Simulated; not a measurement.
Run report: Mo3N4, geometry relaxation

System: Mo3N4 (Pm-3m, 7 atoms in the cell).
Method: DFT PBEsol, scalar-relativistic, plane waves, PAW, no spin polarisation.

The structure was made by swapping elements on the sites of another compound; it need not be a known phase. It belongs to a series of runs on one base structure; here: W -> Mo on all its sites, cell and atoms relaxed.

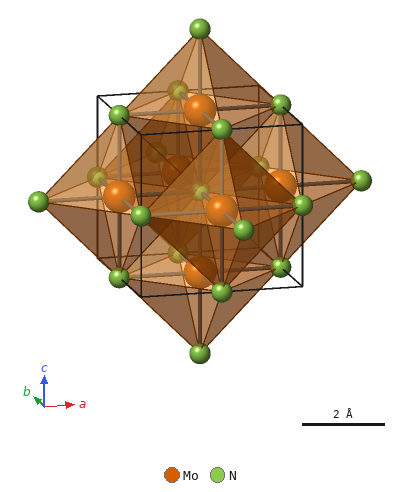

**Figure 1.** The starting structure (polyhedral view of the cell of the calculation, seen slightly off an axis; polyhedra are completed across the faces of the cell). An atom can appear more than once, as a periodic image.

**Results in brief**

| quantity | value |
| --- | --- |
| outcome | converged |
| space group (tolerance 0.01 Å) | Pm-3m (221) |
| electrons treated | 62 |
| free energy | −16208.4553 eV |
| Fermi energy | 17.951 eV |
| gap on the k-point mesh | none (metallic) |
| pressure | 0.22 GPa |
| final volume | 72.21 Å³ |
| largest force (length of the vector) at the end | under 0.001 eV/Å |
| final cell | a = 4.164 Å, b = 4.164 Å, c = 4.164 Å, α = 90.00°, β = 90.00°, γ = 90.00° |
| hardware | 2 threads of Arm Neoverse V1, 24 GiB of memory available, shared host |
| wall time | 8.6 s (CPU time 16 s) |
| peak memory | 0.36 GiB |

**Input file**
```yaml
crystal:
  lattice:
    - [4.0947265482, 0.0, 0.0]
    - [0.0, 4.0947265482, 0.0]
    - [0.0, 0.0, 4.0947265482]
  atoms:
    - { symbol: Mo, position: [0.5, 0.5, 0.0] }
    - { symbol: Mo, position: [0.0, 0.5, 0.5] }
    - { symbol: Mo, position: [0.5, 0.0, 0.5] }
    - { symbol: "N", position: [0.5, 0.5, 0.5] }
    - { symbol: "N", position: [0.5, 0.0, 0.0] }
    - { symbol: "N", position: [0.0, 0.5, 0.0] }
    - { symbol: "N", position: [0.0, 0.0, 0.5] }
basis:
  ecutwfc: 420
kpoints:
  mp_grid: { grid: [6, 6, 6] }
hamiltonian:
  xc: pbesol
scf:
  occupations: { method: gaussian, width: 0.1 }
output:
  forces: true
  stress: true
  eigenvalues: true
relax:
  adjacent_minimum: "off"
  f_tol: 0.05
  max_steps: 60
  cell: { stress_tol: 0.5 }
```

Run as:
```bash
dft run input.yaml --threads 2 --pin off --max-ram 5120MiB --backend cpu --events-out ev --progress --plain --runs-dir out
```

**What the program printed**
```
Engine: dft, aarch64-unknown-linux-gnu
Pseudopotentials: kind: paw
Pseudopotential: Mo, paw, valence charge 14, recommended cutoff 420 eV (normal), Mo.paw
Pseudopotential: N, paw, valence charge 5, recommended cutoff 420 eV (normal), N.paw
Functional definition: PBEsol
  exchange = pbesol_x
  correlation = pbesol_c
Crystal: 7 atoms, lattice volume = 68.655 Å³
Basis set: ecut = 420 eV, 1357 PW (Γ), exchange–correlation on 60×60×60 points (8 copies of the dense FFT grid, shifted against one another)
Bands: 38, of which v1, the nominal top of the filled ones, is band 31 counted from 1 (30 counted from 0)
Symmetry: 48 space group operations
Space group: Pm-3m (ITA 221), of the structure as read, at distance tolerance 4.1e-5 Å
k-points: 20 of 216
Non-local potential: Mo, projectors of the file, l = 0: 3, l = 1: 2, l = 2: 2, l = 3: 1
Non-local potential: N, projectors of the file, l = 0: 2, l = 1: 2, l = 2: 1
PAW form: soft (Blöchl's): semilocal exchange-correlation on the pseudo side does not see the compensation charge
PAW frozen core: Mo, regenerated for the run's functional, and the local potential with it (the file was generated under x = pbe(κ = 0.804, μ = 0.2195149727645171), c = pbe(β = 0.06672455060314922))
PAW frozen core: N, regenerated for the run's functional, and the local potential with it (the file was generated under x = pbe(κ = 0.804, μ = 0.2195149727645171), c = pbe(β = 0.06672455060314922))
PAW one-centre angular grid: Mo, 590 points (default); XC on 64 Gauss nodes
PAW one-centre angular grid: N, 110 points (default); XC on 64 Gauss nodes
Initial density: superposition of atomic densities (neutral atoms: chi_scale 0, normalization atom), corrected by the library's trained network
Initial wavefunctions: pseudopotential atomic-orbital guess
Functional: x = pbesol(κ = 0.804, μ = 0.12345679012345678), c = pbesol(β = 0.046)
SCF iter   1: F=—  HF=-16208.287713 eV  |F-HF|=—  |Δ(HF+E_count)|=         —  Δρ=1.82e-2  dr2=2.35e-1  ethr=1.77e-3  ⟨swp⟩=6.6  Hψ=3038  notcnv=0
preconditioner: auto → LDOS  [metal: Δε(μ)=0.024 eV  Ē_g=8.824 eV  σ=0.100 eV  W_gap=0.14  n_scr=26 (ndim 8)  ℏωp=27.6 eV  f_vac=0.015  D(μ)=6.43/eV (n_scr^D=80)  β→1.0]
SCF iter   2: F=—  HF=-16208.250928 eV  |F-HF|=—  |Δ(HF+E_count)|=   3.68e-2  Δρ=7.86e-3  dr2=2.68e-2  ethr=3.79e-4  ⟨swp⟩=2.0  Hψ=1374  notcnv=0  defer=19
SCF iter   3: F=—  HF=-16208.244333 eV  |F-HF|=—  |Δ(HF+E_count)|=   6.59e-3  Δρ=7.95e-4  dr2=3.99e-4  ethr=4.32e-5  ⟨swp⟩=2.0  Hψ=1130  notcnv=0  defer=19
SCF iter   4: F=—  HF=-16208.244284 eV  |F-HF|=—  |Δ(HF+E_count)|=   4.90e-5  Δρ=2.48e-4  dr2=4.51e-5  ethr=6.43e-7  ⟨swp⟩=2.0  Hψ=1079  notcnv=0  defer=19
SCF iter   5: F=—  HF=-16208.244535 eV  |F-HF|=—  |Δ(HF+E_count)|=   2.51e-4  Δρ=1.06e-4  dr2=1.14e-5  ethr=7.28e-8  ⟨swp⟩=2.0  Hψ=938  notcnv=0  defer=19
SCF iter   6: F=—  HF=-16208.244533 eV  |F-HF|=—  |Δ(HF+E_count)|=   2.36e-6  Δρ=1.65e-5  dr2=1.66e-7  ethr=1.84e-8  ⟨swp⟩=2.0  Hψ=1088  notcnv=0  defer=19
SCF iter   7: F=-16208.244533 eV  HF=-16208.244533 eV  |F-HF|=3.56e-9  |Δ(HF+E_count)|=   1.26e-8  Δρ=3.07e-6  dr2=4.67e-9  ethr=1.61e-10  ⟨swp⟩=9.1  Hψ=3040  notcnv=0
SCF 1 converged in 7 iterations: F = -16208.244533 eV  dr2 = 4.67e-9
  greatest PAW one-centre occupation: 0.999 electrons in one spin orbital (limit 2), on the Mo atom at site 2 (counted from 0), in its partial waves of l = 0
relax step   1: F+E_penalty+E_count = -16208.24453266 eV  Δ(F+E_penalty+E_count) = +0.000e0 eV  max|allowed force component| = 6.224e-29 eV/Å  Δτ_max = 0.0000 Å  P = +19.658 GPa  Ω = 68.655 Å³  (7 SCF iters, dr2 threshold 1.00e-7 eV, accepted)
Crystal: 7 atoms, lattice volume = 72.408 Å³
Basis set: ecut = 420 eV, 1365 PW (Γ), exchange–correlation on 60×60×60 points (8 copies of the dense FFT grid, shifted against one another)
Initial density: handed on by an earlier stage of this run
Initial wavefunctions: those handed on with the density
iter 1 solved again at ethr=3.08e-4 eV; its pass at ethr=3.10e-3 eV (dr2=1.91e-1 eV) is discarded
SCF iter   1: F=—  HF=-16208.479740 eV  |F-HF|=—  |Δ(HF+E_count)|=         —  Δρ=1.62e-2  dr2=2.04e-1  ethr=3.08e-4  ⟨swp⟩=1.1  Hψ=3945  notcnv=0
preconditioner: auto → LDOS  [metal: Δε(μ)=0.026 eV  Ē_g=8.434 eV  σ=0.100 eV  W_gap=0.15  n_scr=26 (ndim 8)  ℏωp=26.9 eV  f_vac=0.023  D(μ)=6.38/eV (n_scr^D=80)  β→1.0]
SCF iter   2: F=—  HF=-16208.445021 eV  |F-HF|=—  |Δ(HF+E_count)|=   3.47e-2  Δρ=6.91e-3  dr2=2.99e-2  ethr=3.08e-4  ⟨swp⟩=2.0  Hψ=1254  notcnv=0
SCF iter   3: F=—  HF=-16208.439936 eV  |F-HF|=—  |Δ(HF+E_count)|=   5.08e-3  Δρ=2.42e-3  dr2=5.71e-3  ethr=4.82e-5  ⟨swp⟩=2.0  Hψ=1097  notcnv=0
SCF iter   4: F=—  HF=-16208.438883 eV  |F-HF|=—  |Δ(HF+E_count)|=   1.05e-3  Δρ=9.17e-4  dr2=4.94e-4  ethr=9.22e-6  ⟨swp⟩=1.9  Hψ=979  notcnv=0
SCF iter   5: F=—  HF=-16208.439071 eV  |F-HF|=—  |Δ(HF+E_count)|=   1.88e-4  Δρ=1.23e-4  dr2=1.41e-5  ethr=7.97e-7  ⟨swp⟩=2.0  Hψ=1150  notcnv=0
SCF iter   6: F=-16208.439069 eV  HF=-16208.439069 eV  |F-HF|=2.42e-8  |Δ(HF+E_count)|=   2.78e-6  Δρ=1.47e-5  dr2=9.30e-8  ethr=1.13e-9  ⟨swp⟩=5.3  Hψ=3713  notcnv=0
SCF 2 converged in 6 iterations: F = -16208.439069 eV  dr2 = 9.30e-8
  greatest PAW one-centre occupation: 0.999 electrons in one spin orbital (limit 2), on the Mo atom at site 0 (counted from 0), in its partial waves of l = 0
relax step   2: F+E_penalty+E_count = -16208.43906864 eV  Δ(F+E_penalty+E_count) = -1.945e-1 eV  max|allowed force component| = 1.865e-29 eV/Å  Δτ_max = 0.0000 Å  P = -1.062 GPa  Ω = 72.408 Å³  energy of the carried Pulay correction = -1.214e-2 eV  (6 SCF iters, dr2 threshold 7.00e-7 eV, accepted)
Crystal: 7 atoms, lattice volume = 72.206 Å³
iter 1 solved again at ethr=9.44e-7 eV; its pass at ethr=3.10e-3 eV (dr2=5.85e-4 eV) is discarded
SCF iter   1: F=—  HF=-16208.440237 eV  |F-HF|=—  |Δ(HF+E_count)|=         —  Δρ=8.05e-4  dr2=5.02e-4  ethr=9.44e-7  ⟨swp⟩=2.0  Hψ=3649  notcnv=0
preconditioner: auto → LDOS  [metal: Δε(μ)=0.020 eV  Ē_g=8.516 eV  σ=0.100 eV  W_gap=0.11  n_scr=26 (ndim 8)  ℏωp=26.9 eV  f_vac=0.018  D(μ)=6.78/eV (n_scr^D=80)  β→1.0]
SCF iter   2: F=—  HF=-16208.440451 eV  |F-HF|=—  |Δ(HF+E_count)|=   2.14e-4  Δρ=3.64e-4  dr2=8.65e-5  ethr=8.10e-7  ⟨swp⟩=2.0  Hψ=1099  notcnv=0
SCF iter   3: F=—  HF=-16208.440437 eV  |F-HF|=—  |Δ(HF+E_count)|=   1.37e-5  Δρ=1.45e-4  dr2=2.04e-5  ethr=1.40e-7  ⟨swp⟩=2.0  Hψ=1089  notcnv=0
SCF iter   4: F=—  HF=-16208.440433 eV  |F-HF|=—  |Δ(HF+E_count)|=   3.65e-6  Δρ=5.76e-5  dr2=1.95e-6  ethr=3.29e-8  ⟨swp⟩=2.0  Hψ=988  notcnv=0
SCF iter   5: F=-16208.440433 eV  HF=-16208.440433 eV  |F-HF|=5.74e-8  |Δ(HF+E_count)|=   4.68e-7  Δρ=8.23e-6  dr2=6.44e-8  ethr=1.13e-9  ⟨swp⟩=5.8  Hψ=2912  notcnv=0
SCF 3 converged in 5 iterations: F = -16208.440433 eV  dr2 = 6.44e-8
relax step   3: F+E_penalty+E_count = -16208.44043268 eV  Δ(F+E_penalty+E_count) = -1.364e-3 eV  max|allowed force component| = 1.165e-29 eV/Å  Δτ_max = 0.0000 Å  P = -0.085 GPa  Ω = 72.206 Å³  energy of the carried Pulay correction = -1.150e-2 eV  (5 SCF iters, dr2 threshold 7.00e-7 eV, accepted)
Initial wavefunctions: pseudopotential atomic-orbital guess (no wavefunctions were taken with the density)
iter 1 solved again at ethr=7.55e-8 eV; its pass at ethr=3.10e-3 eV (dr2=4.68e-5 eV) is discarded
SCF iter   1: F=—  HF=-16208.454999 eV  |F-HF|=—  |Δ(HF+E_count)|=         —  Δρ=3.52e-4  dr2=1.65e-5  ethr=7.55e-8  ⟨swp⟩=4.0  Hψ=5437  notcnv=0
preconditioner: auto → LDOS  [metal: Δε(μ)=0.022 eV  Ē_g=8.513 eV  σ=0.100 eV  W_gap=0.13  n_scr=26 (ndim 8)  ℏωp=26.9 eV  f_vac=0.018  D(μ)=6.77/eV (n_scr^D=80)  β→1.0]
SCF iter   2: F=—  HF=-16208.455329 eV  |F-HF|=—  |Δ(HF+E_count)|=   3.30e-4  Δρ=1.00e-4  dr2=5.79e-6  ethr=2.67e-8  ⟨swp⟩=2.0  Hψ=1130  notcnv=0
SCF iter   3: F=—  HF=-16208.455329 eV  |F-HF|=—  |Δ(HF+E_count)|=   2.13e-7  Δρ=1.20e-5  dr2=3.77e-8  ethr=9.34e-9  ⟨swp⟩=2.0  Hψ=1094  notcnv=0
SCF iter   4: F=-16208.455329 eV  HF=-16208.455329 eV  |F-HF|=1.83e-9  |Δ(HF+E_count)|=   4.17e-9  Δρ=2.51e-6  dr2=2.69e-9  ethr=1.13e-11  ⟨swp⟩=7.0  Hψ=3336  notcnv=0
SCF 4 converged in 4 iterations: F = -16208.455329 eV  dr2 = 2.69e-9
relax step   4: F+E_penalty+E_count = -16208.45532871 eV  Δ(F+E_penalty+E_count) = -1.490e-2 eV  max|allowed force component| = 2.395e-29 eV/Å  Δτ_max = 0.0000 Å  P = +0.225 GPa  Ω = 72.206 Å³  stress off target by 2.25e-1 GPa  SCF on the basis re-selected at this cell (its energy is not comparable with the rows above)  (4 SCF iters)
```

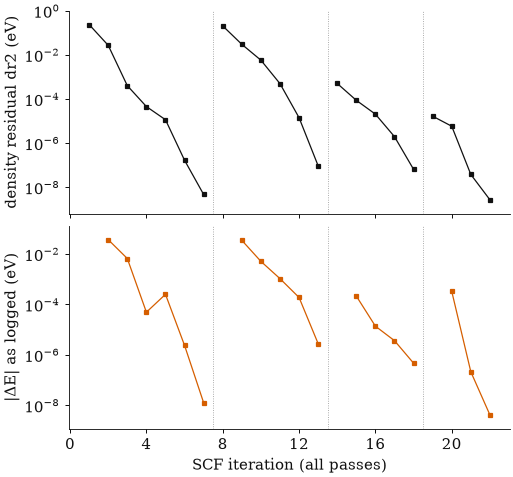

**Figure 2.** Convergence of the self-consistent field: density residual dr2 and size of the energy change against the SCF iteration. The dotted lines part the SCF passes of the relaxation: geometry steps, rejected trials and re-solves on a re-selected basis. The passes take 7, 6, 5 and 4 iterations.

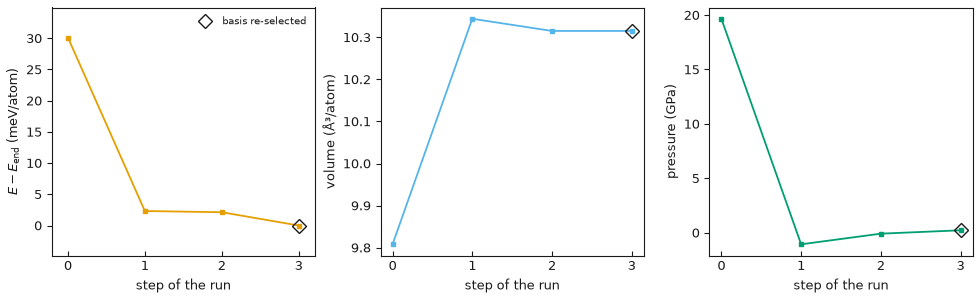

**Figure 3.** Progress of the relaxation, step by step (the first geometry is step 0 here and step 1 in the log).

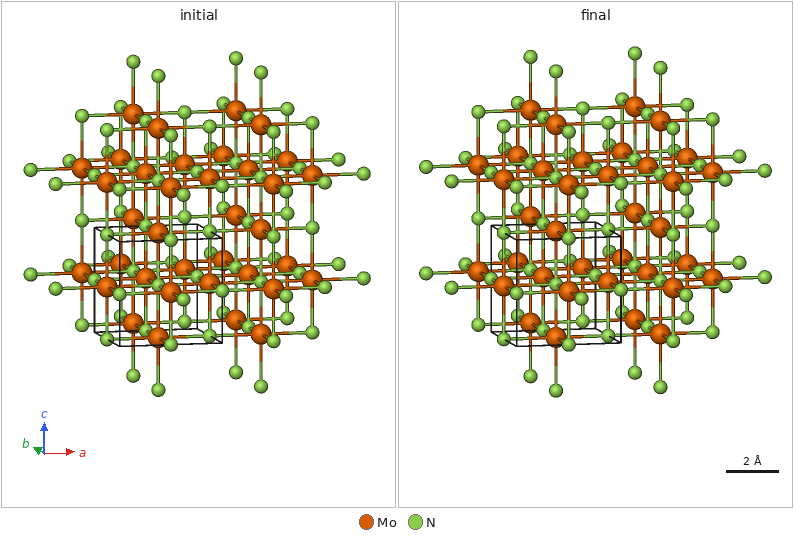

**Figure 4.** Before (left) and after (right) the relaxation, at one scale (ball-and-stick view of the cell of the calculation, repeated 2 × 2 × 2, with bonded neighbours outside it, seen slightly off an axis). No atom moves by more than 0.005 Å relative to the cell. The volume changes by +5.2 %, with a = b = c 4.095 → 4.164 Å (+1.7 %). Distances before and after: Mo1–N4 2.047 → 2.082 Å. The space group stays Pm-3m (No. 221). Over 2 geometry steps the energy falls by 28.0 meV per atom. All forces vanish by symmetry, so only the cell relaxes. The pressure goes from 19.66 to 0.22 GPa. A last SCF at the same geometry on a re-selected plane-wave basis shifts the energy by −2.1 meV per atom. (Atoms are counted from 1 in the order of the input.)

```
basis re-selected at this cell: Δ(F+E_penalty+E_count) = -1.490e-2 eV, ΔP = +0.309 GPa vs the last step (what re-selecting the basis moved, of the pressure what is left beyond the Pulay correction that the steps carried, after the strain that the cell walked since its last selection, with what the two solves' SCF thresholds leave and, on support functions, any second-order correction that the steps lacked; it is no measure of the basis error at this ecutwfc). This SCF's stress stands 2.25e-1 GPa from its target on what of the cell is left free (relax.cell.stress_tol is 5.00e-1 GPa) and its largest allowed force component is 2.39e-29 eV/Å (relax.f_tol is 5.00e-2 eV/Å): within both
SCF converged after 4 iterations
Free energy (F): -16208.455329 eV
Harris-Foulkes:  -16208.455329 eV  (|F-HF|=1.83e-9)
Internal energy: -16208.421481 eV  (E = F + TS)
E sigma→0 (E₀):  -16208.438405 eV
Entropy (-TS):   -0.033847 eV (-4.835 meV/atom)
Fermi energy:    17.950815 eV
--- Per-component energies (eV) ---
  E_band       = -189.020350
  E_kinetic    = 1847.727768
  E_local      = -3473.478469  (includes V_loc(G=0)·N_el)
  E_nonlocal   = 613.424622
  E_hartree    = 1161.470097
  E_xc         = -786.167868
  E_vxc        = -990.761349  (∫ρ·V_xc dr)
  E_paw        = -9919.055108  (= ΣΔE_a)
  E_vpaw       = -508.873803  (= ΣTr[D̂ρ^β])
  E_aug_tail   = 0.000603  (compensation charges beyond the density's cutoff)
  E_ewald      = -5653.083421
  E_core_change = 0.740293  (= ΣΔE_core)
  E_smearing   = -0.033847  (= −TS)
  E_closure    = -0.000000  (closes the sum)
  Σ components = -16208.455329   (vs F -16208.455329, Δ=0.00e0)
--- Forces (eV/Å), atoms counted from 1 ---
  atom   1  Mo    -0.00000000    -0.00000000    -0.00000000
  atom   2  Mo    -0.00000000    -0.00000000     0.00000000
  atom   3  Mo    -0.00000000     0.00000000     0.00000000
  atom   4  N      0.00000000     0.00000000     0.00000000
  atom   5  N     -0.00000000    -0.00000000    -0.00000000
  atom   6  N     -0.00000000    -0.00000000     0.00000000
  atom   7  N     -0.00000000     0.00000000    -0.00000000
  max |Σ_I F_I| component: 3.85e-29 eV/Å
--- Stress (GPa, compression-positive) ---
        0.224813       0.000000      -0.000000
        0.000000       0.224813       0.000000
       -0.000000       0.000000       0.224813
  P = ⅓ Tr σ = 0.2248 GPa (2.248 kbar)
--- Band table (eV; the first three rows and the last of 20) ---
  k-point 0: bands = ["-44.4736", "-44.3152", "-44.3152", "-18.9998", "-18.9998", "-18.9998", "-18.4261", "-18.4261", "-18.4261", "-18.2873", "-18.2873", "-18.2873", "-0.4719", "1.4757", "2.4506", "2.4506", "12.2414", "12.2414", "12.2414", "12.8977", "12.8977", "12.8977", "14.3126", "14.3126", "14.3126", "15.1667", "15.1667", "15.1667", "16.3377", "16.3377", "16.3377", "17.0460", "17.0460", "17.0460", "17.4021", "17.4021", "18.8291", "19.9244"]
  k-point 1: bands = ["-44.4642", "-44.3245", "-44.3151", "-18.9774", "-18.9774", "-18.9667", "-18.4343", "-18.4343", "-18.4329", "-18.3399", "-18.3029", "-18.3029", "-0.2794", "1.6422", "2.4709", "2.6474", "11.5579", "12.0724", "12.0724", "12.6082", "12.6082", "12.9716", "13.1215", "13.9490", "14.6984", "14.6984", "15.4303", "15.4303", "15.6490", "15.6490", "15.6796", "16.8803", "17.4948", "17.9915", "17.9915", "18.9864", "19.4682", "19.8445"]
  k-point 2: bands = ["-44.4402", "-44.3487", "-44.3149", "-18.9263", "-18.9263", "-18.8763", "-18.4692", "-18.4613", "-18.4613", "-18.4464", "-18.3297", "-18.3297", "0.1452", "1.9820", "2.5439", "3.0910", "10.2745", "11.4965", "11.7777", "11.7777", "12.2511", "12.3009", "12.3009", "13.1361", "14.6963", "14.6963", "15.0923", "15.0923", "15.2175", "16.5403", "16.6843", "16.6843", "17.5957", "18.9603", "18.9603", "19.5270", "19.5270", "19.8162"]
  k-point 19: bands = ["-44.3671", "-44.3671", "-44.3671", "-19.4823", "-18.8353", "-18.8353", "-18.8353", "-18.4239", "-18.4239", "-18.1620", "-18.1620", "-18.1620", "2.1712", "3.9971", "3.9971", "3.9971", "8.3325", "8.3325", "8.3325", "9.8311", "10.6667", "10.6667", "10.6667", "10.9758", "10.9758", "10.9758", "15.4688", "15.4688", "18.6659", "18.6659", "18.6659", "19.5591", "19.5591", "19.5591", "20.2850", "20.2850", "20.5976", "24.3380"]
--- Relaxed structure (3 steps of the walk, 3 accepted, 1 SCFs on fresh bases) ---
  F+E_penalty+E_count = -16208.45532871 eV   max|allowed force component| = 2.395e-29 eV/Å   (the final SCF, on the basis selected at the relaxed cell)
  cell:  # Å, volume = 72.2060 Å³
    - [4.1641314206662825, 2.5641450105936834e-34, 3.851859888774472e-34]
    - [2.5641450105936834e-34, 4.1641314206662825, 0.0]
    - [5.135813185032629e-34, 0.0, 4.1641314206662825]
  atoms:
    - { symbol: Mo, position: [0.5, 0.5, 1.662301980459045e-37] }
    - { symbol: Mo, position: [2.274729026010367e-37, 0.5, 0.5] }
    - { symbol: Mo, position: [0.5, 5.38060904198445e-37, 0.5] }
    - { symbol: N, position: [0.5, 0.5, 0.5] }
    - { symbol: N, position: [0.5, -7.436614122786634e-38, -2.0122602921245135e-37] }
    - { symbol: N, position: [-7.524103701000092e-37, 0.5, 4.3744788958743824e-38] }
    - { symbol: N, position: [-1.4873228246171539e-36, -4.3744788960029894e-38, 0.5] }
```

**Trajectory as extended XYZ (Å, eV, eV/Å), 4 frames, from step=1 to step=4**
```
7
Lattice="4.0947 0.0000 0.0000 0.0000 4.0947 0.0000 0.0000 0.0000 4.0947" Properties=species:S:1:pos:R:3:forces:R:3 step=1 energy=-16208.24453 pressure_GPa=19.66
Mo    2.0474    2.0474    0.0000    0.0000   0.0000   0.0000
Mo    0.0000    2.0474    2.0474    0.0000   0.0000   0.0000
Mo    2.0474    0.0000    2.0474    0.0000   0.0000   0.0000
N     2.0474    2.0474    2.0474    0.0000   0.0000   0.0000
N     2.0474    0.0000    0.0000    0.0000   0.0000   0.0000
N     0.0000    2.0474    0.0000    0.0000   0.0000   0.0000
N     0.0000    0.0000    2.0474    0.0000   0.0000   0.0000
7
Lattice="4.1680 0.0000 0.0000 0.0000 4.1680 0.0000 0.0000 0.0000 4.1680" Properties=species:S:1:pos:R:3:forces:R:3 step=2 energy=-16208.43907 pressure_GPa=-1.06
Mo    2.0840    2.0840    0.0000    0.0000   0.0000   0.0000
Mo    0.0000    2.0840    2.0840    0.0000   0.0000   0.0000
Mo    2.0840    0.0000    2.0840    0.0000   0.0000   0.0000
N     2.0840    2.0840    2.0840    0.0000   0.0000   0.0000
N     2.0840    0.0000    0.0000    0.0000   0.0000   0.0000
N     0.0000    2.0840    0.0000    0.0000   0.0000   0.0000
N     0.0000    0.0000    2.0840    0.0000   0.0000   0.0000
7
Lattice="4.1641 0.0000 0.0000 0.0000 4.1641 0.0000 0.0000 0.0000 4.1641" Properties=species:S:1:pos:R:3:forces:R:3 step=3 energy=-16208.44043 pressure_GPa=-0.08
Mo    2.0821    2.0821    0.0000    0.0000   0.0000   0.0000
Mo    0.0000    2.0821    2.0821    0.0000   0.0000   0.0000
Mo    2.0821    0.0000    2.0821    0.0000   0.0000   0.0000
N     2.0821    2.0821    2.0821    0.0000   0.0000   0.0000
N     2.0821    0.0000    0.0000    0.0000   0.0000   0.0000
N     0.0000    2.0821    0.0000    0.0000   0.0000   0.0000
N     0.0000    0.0000    2.0821    0.0000   0.0000   0.0000
7
Lattice="4.1641 0.0000 0.0000 0.0000 4.1641 0.0000 0.0000 0.0000 4.1641" Properties=species:S:1:pos:R:3:forces:R:3 step=4 energy=-16208.45533 pressure_GPa=0.22
Mo    2.0821    2.0821    0.0000    0.0000   0.0000   0.0000
Mo    0.0000    2.0821    2.0821    0.0000   0.0000   0.0000
Mo    2.0821    0.0000    2.0821    0.0000   0.0000   0.0000
N     2.0821    2.0821    2.0821    0.0000   0.0000   0.0000
N     2.0821    0.0000    0.0000    0.0000   0.0000   0.0000
N     0.0000    2.0821    0.0000    0.0000   0.0000   0.0000
N     0.0000    0.0000    2.0821    0.0000   0.0000   0.0000
```
